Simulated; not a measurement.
**Zn17CdO18 (charge −1): single-point calculation (part 1 of 2)**

Zn17CdO18 (defect cell, 36 atoms in the cell, total charge −1), computed with DFT, PBE, plane waves, PAW, spin-polarised.

The structure derives from a Materials Project entry. Figures and captions count atoms from 1; the log counts them from 0 in places.

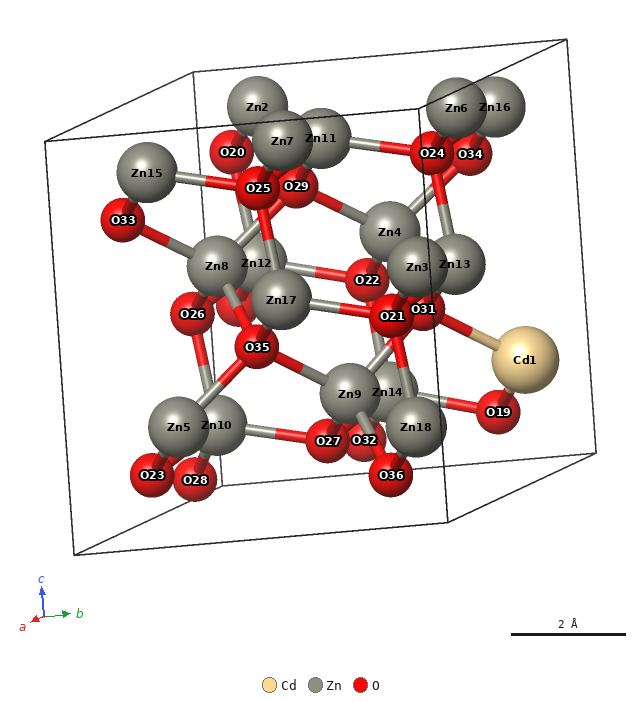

*The structure (ball-and-stick view of the cell of the calculation, seen slightly off an axis; atoms are numbered from 1 in the order of the input). An atom can appear more than once, as a periodic image.*

The input:
```yaml
crystal:
  lattice:
    - [-4.9190861938, -2.8400357381, -5.2932332175]
    - [1.0e-10, 5.6800714763, -5.2932332175]
    - [4.9190861938, -2.8400357382, -5.2932332175]
  atoms:
    - { symbol: Cd, position: [0.2770713192, 0.9423753421, 0.2763414903], spin: 0.2 }
    - { symbol: Zn, position: [0.2792917625, 0.2788179397, 0.9413436218] }
    - { symbol: Zn, position: [0.9424752671, 0.9439920509, 0.6128590685] }
    - { symbol: Zn, position: [0.2793751442, 0.6073721769, 0.612842409] }
    - { symbol: Zn, position: [0.9423229914, 0.2789052713, 0.2781051585] }
    - { symbol: Zn, position: [0.6139468682, 0.9439693689, 0.9415046648] }
    - { symbol: Zn, position: [0.9457795648, 0.6104511162, 0.944600027] }
    - { symbol: Zn, position: [0.6130881225, 0.2775904857, 0.6118214667] }
    - { symbol: Zn, position: [0.6138454581, 0.6075027217, 0.2781495175] }
    - { symbol: Zn, position: [0.5602220301, 0.225038132, 0.2229121614] }
    - { symbol: Zn, position: [0.5568833136, 0.5549766486, 0.8891978124] }
    - { symbol: Zn, position: [0.2241365486, 0.2250922615, 0.5591583291] }
    - { symbol: Zn, position: [0.560299068, 0.8887926752, 0.5591512912] }
    - { symbol: Zn, position: [0.2221230727, 0.5485373619, 0.2208854272] }
    - { symbol: Zn, position: [0.8901975243, 0.2214883442, 0.889076511] }
    - { symbol: Zn, position: [0.2219991642, 0.8866722826, 0.8825096646] }
    - { symbol: Zn, position: [0.8902606089, 0.554959937, 0.5556741527] }
    - { symbol: Zn, position: [0.8834688724, 0.886580766, 0.2207172615] }
    - { symbol: O, position: [0.139098109, 0.8040054471, 0.1380476121], spin: 0.2 }
    - { symbol: O, position: [0.1527145627, 0.149815691, 0.8201319951] }
    - { symbol: O, position: [0.8212668078, 0.8174202599, 0.4838684523] }
    - { symbol: O, position: [0.1527454824, 0.486087618, 0.4839753711] }
    - { symbol: O, position: [0.8212513311, 0.149753603, 0.1515755579] }
    - { symbol: O, position: [0.4850846458, 0.8174152708, 0.8201492341] }
    - { symbol: O, position: [0.8192077064, 0.4838467241, 0.8179990383] }
    - { symbol: O, position: [0.4861758413, 0.1508476207, 0.4850318253] }
    - { symbol: O, position: [0.4851078815, 0.4860245448, 0.151584921] }
    - { symbol: O, position: [0.4445170426, 0.1093578321, 0.081518679], spin: 0.2 }
    - { symbol: O, position: [0.431747711, 0.4285932905, 0.7626415776] }
    - { symbol: O, position: [0.0824572407, 0.1095761588, 0.4435713329], spin: 0.2 }
    - { symbol: O, position: [0.444431705, 0.7476800419, 0.4433854], spin: 0.2 }
    - { symbol: O, position: [0.0952005142, 0.4247401757, 0.0940664895] }
    - { symbol: O, position: [0.7638259178, 0.0963728826, 0.7628104048] }
    - { symbol: O, position: [0.0951509352, 0.75981731, 0.7588275251] }
    - { symbol: O, position: [0.7636861283, 0.4287685397, 0.430558405] }
    - { symbol: O, position: [0.7599989711, 0.7597200637, 0.093856596] }
  host:
    lattice:
      - [3.2793907959, 0.0, 0.0]
      - [-1.6396953979, 2.8400357382, 0.0]
      - [0.0, 0.0, 5.2932332175]
    atoms:
      - { symbol: Zn, position: [0.6666666667, 0.3333333333, 0.5006044103] }
      - { symbol: Zn, position: [0.3333333333, 0.6666666667, 0.0006044103] }
      - { symbol: O, position: [0.6666666667, 0.3333333333, 0.8797055897] }
      - { symbol: O, position: [0.3333333333, 0.6666666667, 0.3797055897] }
total_charge: -1
basis:
  ecutwfc: "400 eV"
  xc_grid: 2
kpoints:
  mp_grid: { grid: [2, 2, 2], shift: [0.5, 0.5, 0.5] }
hamiltonian:
  xc: pbe
scf:
  occupations: { method: gaussian, width: 0.01 }
output:
  forces: true
  eigenvalues: true
magnetization:
  spin_polarized: true
```

Machine: 4 threads of Arm Neoverse V2, 24 GiB of memory available, shared host.

Run as:
```bash
dft run input.yaml --threads 4 --pin off --max-ram 10240MiB --backend cpu --events-out ev --progress --plain --runs-dir out
```

Log:
```
Warning: basis.ecutwfc = 400 eV is below the records' recommended 420 eV, and the density's cutoff is lower with it unless basis.ecutrho_ratio is high enough to keep the records' density cutoff: compare with a run at a higher cutoff
Engine: dft, aarch64-unknown-linux-gnu
Pseudopotentials: kind: paw
Pseudopotential: Cd, paw, valence charge 20, recommended cutoff 420 eV (normal), Cd.paw
Pseudopotential: Zn, paw, valence charge 12, recommended cutoff 420 eV (normal), Zn.paw
Pseudopotential: O, paw, valence charge 6, recommended cutoff 420 eV (normal), O.paw
Functional definition: PBE
  parameter kappa = 0.804
  parameter beta = 0.06672455060314922
  exchange = pbe_x(kappa = kappa, mu = beta*pi^2/3)
  correlation = pbe_c(beta = beta)
Crystal: 36 atoms, lattice volume = 443.691 Å³
Basis set: ecut = 400 eV, 8039 PW (Γ), exchange–correlation on 108×108×108 points (8 copies of the dense FFT grid, shifted against one another)
Bands: 203, of which v1, the nominal top of the filled ones, is band 167 counted from 1 (166 counted from 0)
Symmetry: 1 space group operations
Space group: P1 (ITA 1), of the structure as read, at distance tolerance 7.6e-5 Å
Magnetic group: BNS 1.1 (UNI 1), of the structure as read, at distance tolerance 7.6e-5 Å
k-points: 4 of 8 (time reversal used)
Non-local potential: Cd, projectors of the file, l = 0: 3, l = 1: 2, l = 2: 2, l = 3: 1
Non-local potential: Zn, projectors of the file, l = 0: 2, l = 1: 2, l = 2: 3, l = 3: 1
Non-local potential: O, projectors of the file, l = 0: 2, l = 1: 2, l = 2: 1
PAW form: soft (Blöchl's): semilocal exchange-correlation on the pseudo side does not see the compensation charge
PAW one-centre angular grid: Cd, 590 points (default); XC on 64 Gauss nodes
PAW one-centre angular grid: Zn, 590 points (default); XC on 64 Gauss nodes
PAW one-centre angular grid: O, 110 points (default); XC on 64 Gauss nodes
Initial density: superposition of atomic densities (chi_scale 0.1, normalization cell, long waves kept (reshape's long-wave potential 0.21 eV rms))
Starting moments: Σ|m| = 1 μB on 5 of 36 sites
Initial wavefunctions: pseudopotential atomic-orbital guess
Functional: x = pbe(κ = 0.804, μ = 0.2195149727645171), c = pbe(β = 0.06672455060314922)
SCF iter   1: F=—  HF=-74894.402741 eV  |F-HF|=—  |Δ(HF+E_count)|=         —  Δρ=4.46e-2 (↑4.30e-2 ↓4.46e-2)  dr2=1.94e1  dr2_m=1.07e-1  M=0.500 μB ∫|m|=0.520 μB  β_m=0.30  ethr=3.10e-3  ⟨swp⟩=6.0  Hψ=5738  notcnv=0
preconditioner: auto → Resta (q_TF=auto, 2.601 Å⁻¹)  ε∞=6.5  [insulator: Δε(μ)=0.051 eV  Ē_g=13.560 eV  σ=0.010 eV  W_gap=0.66  n_scr=130 (ndim 8)  ℏωp=31.8 eV  f_vac=0.001  D(μ)=38.57/eV (n_scr^D=450)  ε∞_Penn≈6.5]
spin=Collinear: Resta preconditioning applied to the charge; magnetization (m = ρ↑ − ρ↓) channel mixes plain (no charge-response kernel on spin).
SCF iter   2: F=—  HF=-74890.017110 eV  |F-HF|=—  |Δ(HF+E_count)|=    4.39e0  Δρ=2.41e-2 (↑2.28e-2 ↓2.41e-2)  dr2=6.33e0  dr2_m=6.09e-2  M=0.500 μB ∫|m|=0.515 μB  β_m=0.30  ethr=3.10e-3  ⟨swp⟩=2.0  Hψ=3070  notcnv=0  defer=250
SCF iter   3: F=—  HF=-74888.492711 eV  |F-HF|=—  |Δ(HF+E_count)|=    1.52e0  Δρ=7.60e-3 (↑7.30e-3 ↓7.60e-3)  dr2=8.44e-1  dr2_m=3.53e-2  M=0.500 μB ∫|m|=0.513 μB  β_m=0.30  ethr=1.90e-3  ⟨swp⟩=2.0  Hψ=3070  notcnv=0  defer=250
SCF iter   4: F=—  HF=-74888.218366 eV  |F-HF|=—  |Δ(HF+E_count)|=   2.74e-1  Δρ=4.24e-3 (↑4.24e-3 ↓3.18e-3)  dr2=1.08e-1  dr2_m=2.04e-2  M=0.500 μB ∫|m|=0.512 μB  β_m=0.30  ethr=2.53e-4  ⟨swp⟩=2.0  Hψ=2572  notcnv=0  defer=250
SCF iter   5: F=—  HF=-74888.273528 eV  |F-HF|=—  |Δ(HF+E_count)|=   5.52e-2  Δρ=3.14e-3 (↑3.14e-3 ↓2.91e-3)  dr2=4.84e-2  dr2_m=1.16e-2  M=0.500 μB ∫|m|=0.511 μB  β_m=0.30  ethr=3.25e-5  ⟨swp⟩=2.0  Hψ=2937  notcnv=0  defer=250
SCF iter   6: F=—  HF=-74888.284546 eV  |F-HF|=—  |Δ(HF+E_count)|=   1.10e-2  Δρ=1.88e-3 (↑1.77e-3 ↓1.88e-3)  dr2=1.50e-2  dr2_m=6.63e-3  M=0.500 μB ∫|m|=0.511 μB  β_m=0.30  ethr=1.45e-5  ⟨swp⟩=2.0  Hψ=2747  notcnv=0  defer=250
SCF iter   7: F=—  HF=-74888.286921 eV  |F-HF|=—  |Δ(HF+E_count)|=   2.37e-3  Δρ=1.00e-3 (↑1.00e-3 ↓9.99e-4)  dr2=5.20e-4  dr2_m=3.84e-3  M=0.500 μB ∫|m|=0.511 μB  β_m=0.30  ethr=4.51e-6  ⟨swp⟩=2.0  Hψ=2740  notcnv=0  defer=250
Mixer restart at iter 7: flushing history
spin-set hold released at iteration 7 (site moments contracting): the magnetisation degrees of freedom join the quasi-Newton model from the next iteration; the mixer history was flushed
SCF iter   8: F=—  HF=-74888.288471 eV  |F-HF|=—  |Δ(HF+E_count)|=   1.55e-3  Δρ=7.66e-4 (↑7.66e-4 ↓7.64e-4)  dr2=2.71e-4  dr2_m=2.24e-3  M=0.500 μB ∫|m|=0.511 μB  β_m=0.65  ethr=1.56e-7  ⟨swp⟩=2.0  Hψ=2508  notcnv=0  defer=250
SCF iter   9: F=—  HF=-74888.291018 eV  |F-HF|=—  |Δ(HF+E_count)|=   2.55e-3  Δρ=1.09e-4 (↑8.12e-5 ↓1.09e-4)  dr2=6.36e-5  dr2_m=2.06e-5  M=0.500 μB ∫|m|=0.515 μB  β_m=0.62  ethr=8.14e-8  ⟨swp⟩=2.1  Hψ=2733  notcnv=0  defer=250
SCF iter  10: F=—  HF=-74888.290154 eV  |F-HF|=—  |Δ(HF+E_count)|=   8.64e-4  Δρ=6.15e-5 (↑5.89e-5 ↓6.15e-5)  dr2=4.26e-5  dr2_m=4.20e-6  M=0.500 μB ∫|m|=0.515 μB  β_m=0.66  ethr=1.91e-8  ⟨swp⟩=2.0  Hψ=2808  notcnv=0  defer=250
SCF iter  11: F=—  HF=-74888.290460 eV  |F-HF|=—  |Δ(HF+E_count)|=   3.06e-4  Δρ=2.54e-5 (↑2.54e-5 ↓1.61e-5)  dr2=5.37e-6  dr2_m=7.22e-7  M=0.500 μB ∫|m|=0.515 μB  β_m=0.83  ethr=1.28e-8  ⟨swp⟩=2.0  Hψ=2491  notcnv=0  defer=250
SCF iter  12: F=—  HF=-74888.290466 eV  |F-HF|=—  |Δ(HF+E_count)|=   5.66e-6  Δρ=1.30e-5 (↑8.55e-6 ↓1.30e-5)  dr2=2.02e-6  dr2_m=7.58e-8  M=0.500 μB ∫|m|=0.515 μB  β_m=0.83  ethr=1.61e-9  ⟨swp⟩=2.0  Hψ=2707  notcnv=0  defer=250
SCF iter  13: F=—  HF=-74888.290467 eV  |F-HF|=—  |Δ(HF+E_count)|=   7.92e-7  Δρ=4.73e-6 (↑4.73e-6 ↓4.53e-6)  dr2=2.89e-7  dr2_m=3.26e-10  M=0.500 μB ∫|m|=0.515 μB  β_m=0.75  ethr=6.08e-10  ⟨swp⟩=2.0  Hψ=2647  notcnv=0  defer=250
SCF iter  14: F=—  HF=-74888.290467 eV  |F-HF|=—  |Δ(HF+E_count)|=   6.39e-8  Δρ=1.94e-6 (↑1.94e-6 ↓1.47e-6)  dr2=5.03e-8  dr2_m=1.43e-9  M=0.500 μB ∫|m|=0.515 μB  β_m=0.79  ethr=3.00e-11  ⟨swp⟩=10.2  Hψ=8168  notcnv=0
SCF iter  15: F=—  HF=-74888.290467 eV  |F-HF|=—  |Δ(HF+E_count)|=   2.73e-8  Δρ=1.00e-6 (↑9.39e-7 ↓1.00e-6)  dr2=1.34e-8  dr2_m=7.40e-10  M=0.500 μB ∫|m|=0.515 μB  β_m=0.88  ethr=1.51e-11  ⟨swp⟩=3.0  Hψ=4122  notcnv=0
SCF iter  16: F=-74888.290467 eV  HF=-74888.290467 eV  |F-HF|=3.96e-9  |Δ(HF+E_count)|=   7.17e-9  Δρ=6.37e-7 (↑6.37e-7 ↓6.08e-7)  dr2=4.52e-9  dr2_m=1.66e-10  M=0.500 μB ∫|m|=0.515 μB  ethr=4.02e-12  ⟨swp⟩=3.0  Hψ=4143  notcnv=0
SCF 1 converged in 16 iterations: F = -74888.290467 eV  dr2 = 4.52e-9
  greatest PAW one-centre occupation: 1.000 electrons in one spin orbital (limit 2), on the Cd atom at site 0 (counted from 0), in its partial waves of l = 0
```

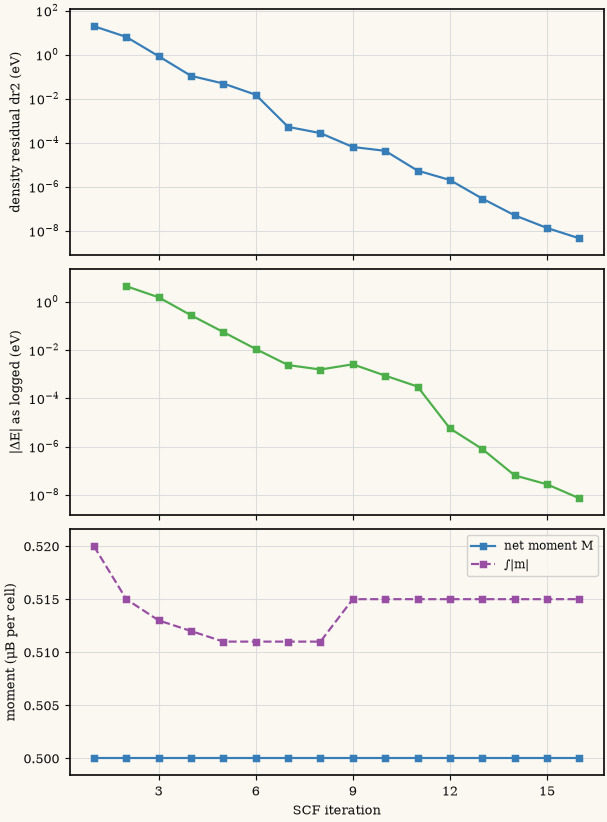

*Convergence of the self-consistent field: density residual dr2, size of the energy change and magnetic moment against the SCF iteration.*

The residual falls at every step. The net moment stays at 0.5 μB per cell.

```
SCF converged after 16 iterations
Magnetization: 0.5000 μB (166.7500 up, 166.2500 down)
Absolute magnetization: 0.5103 μB (∫|ρ↑−ρ↓|, with the PAW one-centre terms)
Spin contamination: 0.0001 ħ² per cell (⟨S²⟩ above its minimum at these occupations)
Per-site moments (μB) at R_I (Å): [(0.0037598984776320223, 0.9010682286382315), (0.0017914828782368216, 0.8126841973277986), (0.0017954332503805146, 0.812830228887324), (0.0017905156820990163, 0.8125741704861843), (0.0017957313085718253, 0.8129171115011615), (0.001794120279900807, 0.8126879018375043), (0.001971847912072636, 0.8227104054120519), (0.0019468453480337715, 0.8213631435977075), (0.001794230002121849, 0.8126456177329666), (0.0020713718940548183, 0.8161715427202594), (0.001895297259357698, 0.823676646855638), (0.0020702644246727584, 0.816253884215863), (0.00207075088584363, 0.8160305241797793), (0.001948670944185874, 0.8166623995949045), (0.0018979020720659085, 0.823984418284293), (0.001947849262799993, 0.8166771746638909), (0.0018980758648447747, 0.8238992017461381), (0.0019511523217141163, 0.8167355365704853), (0.01131619708522153, 0.8166623995949045), (0.01049585773931115, 0.8221450384782163), (0.010499262296821769, 0.8221093339891133), (0.010495870181631896, 0.8221502208188617), (0.010500555609244577, 0.8222728569187104), (0.010494961462649355, 0.8221666295924924), (0.009775500701350645, 0.8240650016868255), (0.010567159291744115, 0.8259418628230156), (0.010490147860570481, 0.8220642628950267), (0.011961193536040353, 0.8126841973277986), (0.009885984146087764, 0.8185086926746441), (0.011978236878258669, 0.812830228887324), (0.01195925583020934, 0.8125741704861843), (0.010103515964493149, 0.8203798673770621), (0.00988301517955387, 0.8185886229545938), (0.010099118490265438, 0.8201942901448394), (0.009887450919960416, 0.8185658342734952), (0.0100940176575741, 0.8201818617099514)]
Free energy (F): -74888.290467 eV
Harris-Foulkes:  -74888.290467 eV  (|F-HF|=3.96e-9)
Internal energy: -74888.288539 eV  (E = F + TS)
E sigma→0 (E₀):  -74888.289503 eV
Entropy (-TS):   -0.001928 eV (-0.054 meV/atom)
Fermi energy:    9.276039 eV
--- Per-component energies (eV) ---
  E_band       = 56.649119
  E_kinetic    = 5891.323115
  E_local      = -37921.400753  (includes V_loc(G=0)·N_el)
  E_nonlocal   = 11428.530589
  E_hartree    = 15747.717142
  E_xc         = -3829.135931
  E_vxc        = -2791.147598  (∫ρ·V_xc dr)
  E_paw        = -38072.772444  (= ΣΔE_a)
  E_vpaw       = -8046.134448  (= ΣTr[D̂ρ^β])
  E_aug_tail   = 0.041016  (compensation charges beyond the density's cutoff)
  E_ewald      = -28132.591273
  E_smearing   = -0.001928  (= −TS)
  E_closure    = -0.000000  (closes the sum)
  E_deformation_potential = -13.953543  (in the stress; not in F)
  Σ components = -74888.290467   (vs F -74888.290467, Δ=0.00e0)
```

Run time: the run behind this (36 atoms in its input) needed 51 s of wall time on 4 threads of Arm Neoverse V2. The machine was shared, so the time is rough. The program was a development build.
